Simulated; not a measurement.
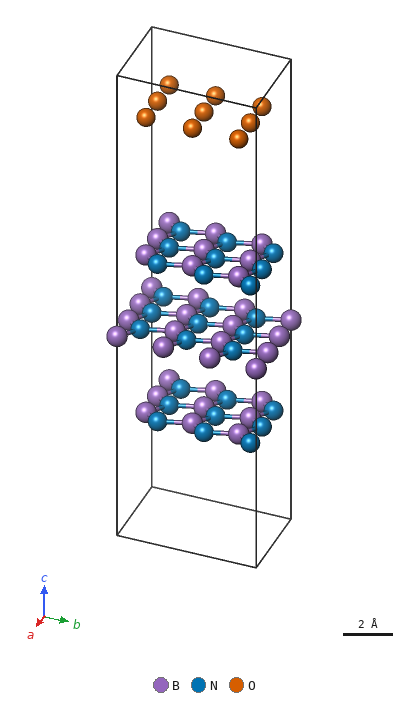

Figure 1. The structure (ball-and-stick view of the 3 × 3 repeat of the cell, with the vacuum cut short, seen slightly off an axis).

# Run report: B3N3O, single-point calculation (part 1 of 2)

The run: single-point calculation of B3N3O (slab, 7 atoms in the cell). Method and program: DFT PBE+D3(BJ), scalar-relativistic, plane waves, PAW, spin-polarised.

The structure derives from a Materials Project entry. It belongs to a series of runs on one base structure; here: O lifted by +3.00 A from its best place.

Input
```yaml
crystal:
  lattice:
    - [2.5051851807, 0.0, 0.0]
    - [1.2500915888, 2.1709960408, 0.0]
    - [0.0, 0.0, 25.6789643789]
  atoms:
    - { symbol: B, position: [0.4998931263, 0.4998931263, 0.3310102337] }
    - { symbol: "N", position: [0.8334068837, 0.8334068837, 0.3310102337] }
    - { symbol: B, position: [0.9998931263, 0.9998931263, 0.4610576196] }
    - { symbol: "N", position: [0.3334068837, 0.3334068837, 0.4610576196] }
    - { symbol: B, position: [0.4998931263, 0.4998931263, 0.5911050055] }
    - { symbol: "N", position: [0.8334068837, 0.8334068837, 0.5911050055] }
    - { symbol: O, position: [0.4998931263, 0.4998931263, 0.8184010708], spin: 2.0 }
basis:
  ecutwfc: 420
kpoints:
  mp_grid: { grid: [12, 12, 1] }
hamiltonian:
  xc: pbe
  dispersion: d3bj
scf:
  occupations: { method: gaussian, width: 0.05 }
output:
  forces: true
  stress: true
  eigenvalues: true
  populations: true
  write_density: true
  write_potential: true
  elf: true
  volumetric_format: npy
magnetization:
  spin_polarized: true
efield:
  axis: 3
  dipole_correction: true
  ramp_width: 0.04
```

Hardware: 1 thread of Intel Xeon (Granite Rapids), 32 GiB of memory available, shared host.

Launch command:
```bash
dft run input.yaml --threads 1 --pin off --max-ram 2560MiB --backend cpu --events-out ev --progress --plain --runs-dir out
```

Log
```
Engine: dft, x86_64-unknown-linux-gnu
Pseudopotentials: kind: paw
Pseudopotential: B, paw, valence charge 3, recommended cutoff 420 eV (normal), B.paw
Pseudopotential: N, paw, valence charge 5, recommended cutoff 420 eV (normal), N.paw
Pseudopotential: O, paw, valence charge 6, recommended cutoff 420 eV (normal), O.paw
Functional definition: PBE
  parameter kappa = 0.804
  parameter beta = 0.06672455060314922
  exchange = pbe_x(kappa = kappa, mu = beta*pi^2/3)
  correlation = pbe_c(beta = beta)
Crystal: 7 atoms, lattice volume = 139.661 Å³
Basis set: ecut = 420 eV, 2719 PW (Γ), exchange–correlation on 36×36×360 points (8 copies of the dense FFT grid, shifted against one another)
Bands: 23, of which v1, the nominal top of the filled ones, is band 15 counted from 1 (14 counted from 0)
Symmetry: 2 space group operations
k-points: 43 of 144 (time reversal used)
Non-local potential: B, projectors of the file, l = 0: 2, l = 1: 2, l = 2: 1
Non-local potential: N, projectors of the file, l = 0: 2, l = 1: 2, l = 2: 1
Non-local potential: O, projectors of the file, l = 0: 2, l = 1: 2, l = 2: 1
PAW form: soft (Blöchl's): semilocal exchange-correlation on the pseudo side does not see the compensation charge
PAW one-centre angular grid: B, 110 points (default); XC on 64 Gauss nodes
PAW one-centre angular grid: N, 110 points (default); XC on 64 Gauss nodes
PAW one-centre angular grid: O, 110 points (default); XC on 64 Gauss nodes
Starting moments: Σ|m| = 2 μB on 1 of 7 sites
Initial wavefunctions: pseudopotential atomic-orbital guess
Functional: x = pbe(κ = 0.804, μ = 0.2195149727645171), c = pbe(β = 0.06672455060314922)
SCF iter   1: F=—  HF=-2195.629200 eV  |F-HF|=—  |Δ(HF+E_count)|=         —  Δρ=5.24e-2 (↑5.23e-2 ↓5.24e-2)  dr2=1.51e1  dr2_m=6.14e-2  M=2.000 μB ∫|m|=2.003 μB  β_m=1.00  ethr=3.10e-3  p=0.000 e·Å  D=3.15e-6 V/Å  ΔV_dip=-0.00 eV  dr2_dipole=1.66e-6  V_vac-E_F(+/−)=7.84/7.84 eV  ⟨swp⟩=7.5  Hψ=11196  notcnv=0
efield: sawtooth ramp at fractional position 0.0547 (placed from the atoms, in the widest stretch of the axis that holds none; the zero of the levels goes with the place), width 0.0400; the density the first Hamiltonian is built on has a dipole p = 0.000 e·Å; the dipole correction subtracts the counter field D = 3.15e-6 V/Å, which shifts the + side's vacuum level by -0.00 eV against the − side's; the planar-averaged density in the ramp window peaks in size at 2.8e-6 e/Å³
preconditioner: auto → none  [insulator: Δε(μ)=0.181 eV  Ē_g=16.121 eV  σ=0.050 eV  W_gap=0.79  n_scr=16 (ndim 8)  ℏωp=17.2 eV  f_vac=0.475  D(μ)=0.59/eV (n_scr^D=6)  ε∞_Penn≈2.1]
SCF iter   2: F=—  HF=-2191.115277 eV  |F-HF|=—  |Δ(HF+E_count)|=    4.51e0  Δρ=2.21e-2 (↑2.21e-2 ↓2.21e-2)  dr2=2.24e0  dr2_m=2.95e-3  M=2.000 μB ∫|m|=2.007 μB  β_m=1.00  ethr=3.10e-3  p=0.000 e·Å  D=6.26e-4 V/Å  ΔV_dip=-0.02 eV  dr2_dipole=3.92e-7  V_vac-E_F(+/−)=7.67/7.69 eV  ⟨swp⟩=3.3  Hψ=4861  notcnv=0  defer=217  κ⁻¹=1.0e0(r=1)
SCF iter   3: F=—  HF=-2190.691936 eV  |F-HF|=—  |Δ(HF+E_count)|=   4.23e-1  Δρ=2.75e-2 (↑1.55e-2 ↓2.75e-2)  dr2=1.34e1  dr2_m=1.66e-1  M=1.557 μB ∫|m|=1.581 μB  β_m=0.30  ethr=3.10e-3  p=0.000 e·Å  D=2.11e-4 V/Å  ΔV_dip=-0.01 eV  dr2_dipole=1.07e1  V_vac-E_F(+/−)=6.98/6.98 eV  ⟨swp⟩=3.2  Hψ=4363  notcnv=0  defer=214  κ⁻¹=2.4e-1(r=2)
SCF iter   4: F=—  HF=-2190.494762 eV  |F-HF|=—  |Δ(HF+E_count)|=   1.97e-1  Δρ=1.34e-2 (↑1.34e-2 ↓1.28e-2)  dr2=1.06e0  dr2_m=5.24e-3  M=1.890 μB ∫|m|=1.895 μB  β_m=1.00  ethr=3.10e-3  p=-0.037 e·Å  D=-4.81e-2 V/Å  ΔV_dip=1.23 eV  dr2_dipole=2.88e-1  V_vac-E_F(+/−)=7.60/6.37 eV  ⟨swp⟩=2.1  Hψ=2881  notcnv=0  defer=207  κ⁻¹=4.1e-3(r=3)
SCF iter   5: F=—  HF=-2190.485079 eV  |F-HF|=—  |Δ(HF+E_count)|=   9.68e-3  Δρ=1.01e-2 (↑9.60e-3 ↓1.01e-2)  dr2=3.14e0  dr2_m=8.66e-4  M=1.829 μB ∫|m|=1.836 μB  β_m=0.30  ethr=3.10e-3  p=-0.026 e·Å  D=-3.41e-2 V/Å  ΔV_dip=0.88 eV  dr2_dipole=3.05e0  V_vac-E_F(+/−)=7.55/6.67 eV  ⟨swp⟩=2.9  Hψ=3234  notcnv=0  defer=254  κ⁻¹=2.6e-3(r=4)
SCF iter   6: F=—  HF=-2190.417203 eV  |F-HF|=—  |Δ(HF+E_count)|=   6.79e-2  Δρ=5.70e-3 (↑4.39e-3 ↓5.70e-3)  dr2=7.16e-2  dr2_m=2.17e-2  M=2.000 μB ∫|m|=2.004 μB  β_m=1.00  ethr=3.10e-3  p=-0.088 e·Å  D=-1.14e-1 V/Å  ΔV_dip=2.93 eV  dr2_dipole=8.41e-3  V_vac-E_F(+/−)=7.75/4.81 eV  ⟨swp⟩=2.8  Hψ=3139  notcnv=0  defer=215  κ⁻¹=6.1e-4(r=5)
SCF iter   7: F=—  HF=-2190.416279 eV  |F-HF|=—  |Δ(HF+E_count)|=   9.25e-4  Δρ=2.08e-3 (↑1.96e-3 ↓2.08e-3)  dr2=4.86e-2  dr2_m=1.48e-4  M=2.000 μB ∫|m|=2.004 μB  β_m=1.00  ethr=2.39e-4  p=-0.088 e·Å  D=-1.14e-1 V/Å  ΔV_dip=2.94 eV  dr2_dipole=9.29e-3  V_vac-E_F(+/−)=7.61/4.68 eV  ⟨swp⟩=2.4  Hψ=3031  notcnv=0  defer=207  κ⁻¹=4.5e-5(r=6)
SCF iter   8: F=—  HF=-2190.413655 eV  |F-HF|=—  |Δ(HF+E_count)|=   2.62e-3  Δρ=1.04e-3 (↑9.51e-4 ↓1.04e-3)  dr2=3.04e-2  dr2_m=2.82e-5  M=2.000 μB ∫|m|=2.004 μB  β_m=1.20  ethr=1.62e-4  p=-0.087 e·Å  D=-1.12e-1 V/Å  ΔV_dip=2.89 eV  dr2_dipole=1.07e-2  V_vac-E_F(+/−)=7.57/4.68 eV  ⟨swp⟩=3.2  Hψ=2438  notcnv=0  defer=207
Mixer restart at iter 8: flushing history
spin-set hold released at iteration 8 (site moments contracting): the magnetisation degrees of freedom join the quasi-Newton model from the next iteration; the mixer history was flushed
SCF iter   9: F=—  HF=-2190.401996 eV  |F-HF|=—  |Δ(HF+E_count)|=   1.17e-2  Δρ=1.82e-3 (↑8.98e-4 ↓1.82e-3)  dr2=5.97e-2  dr2_m=8.47e-4  M=1.964 μB ∫|m|=1.969 μB  β_m=1.20  ethr=1.01e-4  p=-0.048 e·Å  D=-6.24e-2 V/Å  ΔV_dip=1.60 eV  dr2_dipole=5.28e-2  V_vac-E_F(+/−)=7.41/5.81 eV  ⟨swp⟩=3.8  Hψ=3324  notcnv=0  defer=204  κ⁻¹=1.0e0(r=1)
density mixer auto → broyden: no gap read (density of states about μ 0.62 of a free-electron gas's, 16 screened modes)
SCF iter  10: F=—  HF=-2190.407779 eV  |F-HF|=—  |Δ(HF+E_count)|=   5.78e-3  Δρ=8.82e-4 (↑5.57e-4 ↓8.82e-4)  dr2=1.67e-2  dr2_m=1.98e-4  M=2.000 μB ∫|m|=2.004 μB  β_m=1.20  ethr=1.01e-4  p=-0.079 e·Å  D=-1.03e-1 V/Å  ΔV_dip=2.63 eV  dr2_dipole=1.11e-2  V_vac-E_F(+/−)=7.54/4.91 eV  ⟨swp⟩=3.2  Hψ=3208  notcnv=0  defer=196  κ⁻¹=4.3e-3(r=2)
SCF iter  11: F=—  HF=-2190.403139 eV  |F-HF|=—  |Δ(HF+E_count)|=   4.64e-3  Δρ=4.31e-4 (↑3.36e-4 ↓4.31e-4)  dr2=4.80e-3  dr2_m=2.99e-5  M=1.995 μB ∫|m|=1.999 μB  β_m=1.20  ethr=5.55e-5  p=-0.066 e·Å  D=-8.53e-2 V/Å  ΔV_dip=2.19 eV  dr2_dipole=4.02e-3  V_vac-E_F(+/−)=7.50/5.31 eV  ⟨swp⟩=2.1  Hψ=2792  notcnv=0  defer=192  κ⁻¹=1.0e-3(r=3)
SCF iter  12: F=—  HF=-2190.402535 eV  |F-HF|=—  |Δ(HF+E_count)|=   6.04e-4  Δρ=3.22e-4 (↑2.61e-4 ↓3.22e-4)  dr2=1.09e-3  dr2_m=1.55e-5  M=1.990 μB ∫|m|=1.995 μB  β_m=1.20  ethr=1.60e-5  p=-0.060 e·Å  D=-7.79e-2 V/Å  ΔV_dip=2.00 eV  dr2_dipole=7.88e-4  V_vac-E_F(+/−)=7.50/5.50 eV  ⟨swp⟩=2.2  Hψ=2020  notcnv=0  defer=192  κ⁻¹=2.1e-4(r=4)
SCF iter  13: F=—  HF=-2190.402884 eV  |F-HF|=—  |Δ(HF+E_count)|=   3.49e-4  Δρ=6.17e-4 (↑2.86e-4 ↓6.17e-4)  dr2=8.03e-3  dr2_m=1.16e-4  M=1.998 μB ∫|m|=2.002 μB  β_m=1.20  ethr=3.63e-6  p=-0.059 e·Å  D=-7.59e-2 V/Å  ΔV_dip=1.95 eV  dr2_dipole=3.77e-3  V_vac-E_F(+/−)=7.53/5.58 eV  ⟨swp⟩=1.8  Hψ=1992  notcnv=0  defer=192  κ⁻¹=1.5e-4(r=5)
SCF iter  14: F=—  HF=-2190.404637 eV  |F-HF|=—  |Δ(HF+E_count)|=   1.75e-3  Δρ=1.51e-3 (↑5.78e-4 ↓1.51e-3)  dr2=4.95e-2  dr2_m=6.26e-4  M=1.961 μB ∫|m|=1.966 μB  β_m=1.20  ethr=3.63e-6  p=-0.051 e·Å  D=-6.61e-2 V/Å  ΔV_dip=1.70 eV  dr2_dipole=2.45e-2  V_vac-E_F(+/−)=7.43/5.73 eV  ⟨swp⟩=2.2  Hψ=2906  notcnv=0  defer=194  κ⁻¹=1.2e-4(r=6)
SCF iter  15: F=—  HF=-2190.402929 eV  |F-HF|=—  |Δ(HF+E_count)|=   1.71e-3  Δρ=6.20e-4 (↑2.95e-4 ↓6.20e-4)  dr2=7.75e-3  dr2_m=9.38e-5  M=1.977 μB ∫|m|=1.982 μB  β_m=1.20  ethr=3.63e-6  p=-0.054 e·Å  D=-6.95e-2 V/Å  ΔV_dip=1.78 eV  dr2_dipole=2.74e-3  V_vac-E_F(+/−)=7.45/5.67 eV  ⟨swp⟩=1.0  Hψ=1964  notcnv=0  defer=194  κ⁻¹=1.9e-5(r=7)
SCF iter  16: F=—  HF=-2190.402699 eV  |F-HF|=—  |Δ(HF+E_count)|=   2.29e-4  Δρ=2.39e-4 (↑1.36e-4 ↓2.39e-4)  dr2=9.74e-4  dr2_m=1.42e-5  M=1.991 μB ∫|m|=1.995 μB  β_m=1.20  ethr=3.63e-6  p=-0.054 e·Å  D=-7.02e-2 V/Å  ΔV_dip=1.80 eV  dr2_dipole=9.86e-5  V_vac-E_F(+/−)=7.50/5.70 eV  ⟨swp⟩=1.3  Hψ=1806  notcnv=0  defer=194  κ⁻¹=9.3e-6(r=8)
SCF iter  17: F=—  HF=-2190.402630 eV  |F-HF|=—  |Δ(HF+E_count)|=   6.96e-5  Δρ=1.55e-4 (↑3.24e-5 ↓1.55e-4)  dr2=2.04e-5  dr2_m=6.68e-6  M=1.987 μB ∫|m|=1.992 μB  β_m=1.20  ethr=3.25e-6  p=-0.054 e·Å  D=-7.05e-2 V/Å  ΔV_dip=1.81 eV  dr2_dipole=9.36e-6  V_vac-E_F(+/−)=7.49/5.68 eV  ⟨swp⟩=1.0  Hψ=2429  notcnv=0  defer=190  κ⁻¹=8.5e-6(r=8)
SCF iter  18: F=—  HF=-2190.402635 eV  |F-HF|=—  |Δ(HF+E_count)|=   5.09e-6  Δρ=1.13e-4 (↑2.30e-5 ↓1.13e-4)  dr2=1.08e-5  dr2_m=3.16e-6  M=1.988 μB ∫|m|=1.992 μB  β_m=1.20  ethr=6.80e-8  p=-0.055 e·Å  D=-7.11e-2 V/Å  ΔV_dip=1.83 eV  dr2_dipole=6.42e-7  V_vac-E_F(+/−)=7.49/5.66 eV  ⟨swp⟩=1.9  Hψ=2151  notcnv=0  defer=190  κ⁻¹=3.5e-6(r=8)
SCF iter  19: F=—  HF=-2190.402641 eV  |F-HF|=—  |Δ(HF+E_count)|=   5.73e-6  Δρ=1.07e-4 (↑3.11e-5 ↓1.07e-4)  dr2=7.21e-5  dr2_m=3.10e-6  M=1.987 μB ∫|m|=1.991 μB  β_m=1.20  ethr=3.61e-8  p=-0.055 e·Å  D=-7.10e-2 V/Å  ΔV_dip=1.82 eV  dr2_dipole=1.63e-5  V_vac-E_F(+/−)=7.49/5.66 eV  ⟨swp⟩=1.2  Hψ=1982  notcnv=0  defer=190  κ⁻¹=1.4e-6(r=8)
SCF iter  20: F=—  HF=-2190.402638 eV  |F-HF|=—  |Δ(HF+E_count)|=   2.97e-6  Δρ=6.24e-5 (↑6.96e-6 ↓6.24e-5)  dr2=6.82e-6  dr2_m=1.09e-6  M=1.988 μB ∫|m|=1.992 μB  β_m=1.20  ethr=3.61e-8  p=-0.055 e·Å  D=-7.13e-2 V/Å  ΔV_dip=1.83 eV  dr2_dipole=3.78e-6  V_vac-E_F(+/−)=7.49/5.66 eV  ⟨swp⟩=1.0  Hψ=1780  notcnv=0  defer=190  κ⁻¹=1.9e-7(r=8)
SCF iter  21: F=—  HF=-2190.402639 eV  |F-HF|=—  |Δ(HF+E_count)|=   1.23e-6  Δρ=3.40e-5 (↑5.94e-6 ↓3.40e-5)  dr2=8.02e-6  dr2_m=3.37e-7  M=1.988 μB ∫|m|=1.992 μB  β_m=1.20  ethr=2.27e-8  p=-0.055 e·Å  D=-7.14e-2 V/Å  ΔV_dip=1.83 eV  dr2_dipole=5.99e-6  V_vac-E_F(+/−)=7.50/5.66 eV  ⟨swp⟩=1.5  Hψ=1835  notcnv=0  defer=190  κ⁻¹=7.6e-8(r=8)
SCF iter  22: F=—  HF=-2190.402639 eV  |F-HF|=—  |Δ(HF+E_count)|=   3.77e-7  Δρ=2.79e-5 (↑4.21e-6 ↓2.79e-5)  dr2=3.66e-6  dr2_m=2.33e-7  M=1.988 μB ∫|m|=1.992 μB  β_m=1.20  ethr=2.27e-8  p=-0.055 e·Å  D=-7.13e-2 V/Å  ΔV_dip=1.83 eV  dr2_dipole=2.76e-6  V_vac-E_F(+/−)=7.50/5.66 eV  ⟨swp⟩=1.0  Hψ=1780  notcnv=0  defer=190  κ⁻¹=1.1e-7(r=8)
SCF iter  23: F=—  HF=-2190.402638 eV  |F-HF|=—  |Δ(HF+E_count)|=   1.25e-7  Δρ=1.47e-5 (↑2.77e-6 ↓1.47e-5)  dr2=1.13e-6  dr2_m=6.42e-8  M=1.988 μB ∫|m|=1.992 μB  β_m=1.20  ethr=1.22e-8  p=-0.055 e·Å  D=-7.13e-2 V/Å  ΔV_dip=1.83 eV  dr2_dipole=8.81e-7  V_vac-E_F(+/−)=7.50/5.67 eV  ⟨swp⟩=1.0  Hψ=1780  notcnv=0  defer=190  κ⁻¹=7.2e-8(r=8)
SCF iter  24: F=-2190.402638 eV  HF=-2190.402638 eV  |F-HF|=1.37e-9  |Δ(HF+E_count)|=   1.13e-7  Δρ=9.00e-7 (↑8.76e-7 ↓9.00e-7)  dr2=3.05e-9  dr2_m=3.98e-11  M=1.988 μB ∫|m|=1.992 μB  ethr=3.33e-10  p=-0.055 e·Å  D=-7.11e-2 V/Å  ΔV_dip=1.83 eV  dr2_dipole=5.03e-11  V_vac-E_F(+/−)=7.50/5.67 eV  ⟨swp⟩=18.2  Hψ=17297  notcnv=0
SCF 1 converged in 24 iterations: F = -2190.402638 eV  dr2 = 3.05e-9
  greatest PAW one-centre occupation: 0.899 electrons in one spin orbital (limit 2), on the O atom at site 6 (counted from 0), in its partial waves of l = 0
```

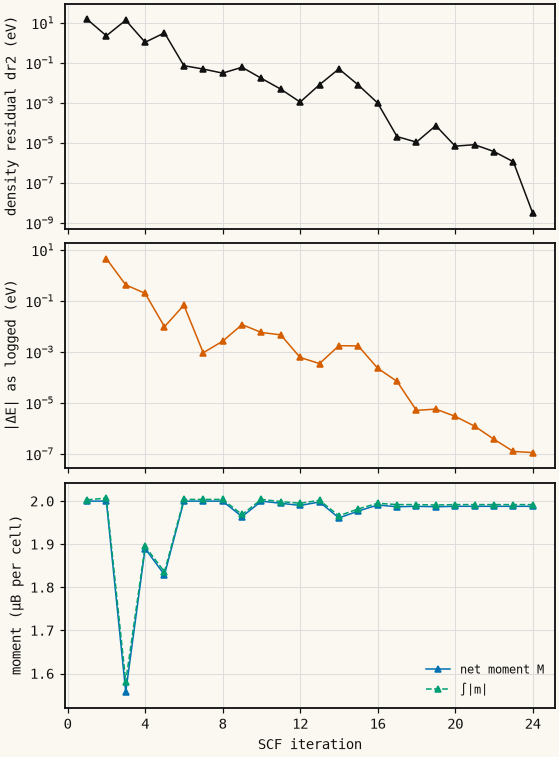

Figure 2. Convergence of the self-consistent field: density residual dr2, size of the energy change and magnetic moment against the SCF iteration. The residual falls unevenly and jumps up by a factor of two or more 5 times on the way down. The net moment starts and ends at 2.0 μB per cell.

The PBE+D3(BJ) single point behind this (7 atoms in its input) took 28 s (wall time) on one thread of Intel Xeon 6975P-C (Granite Rapids). The machine was shared, and the program was a development build.
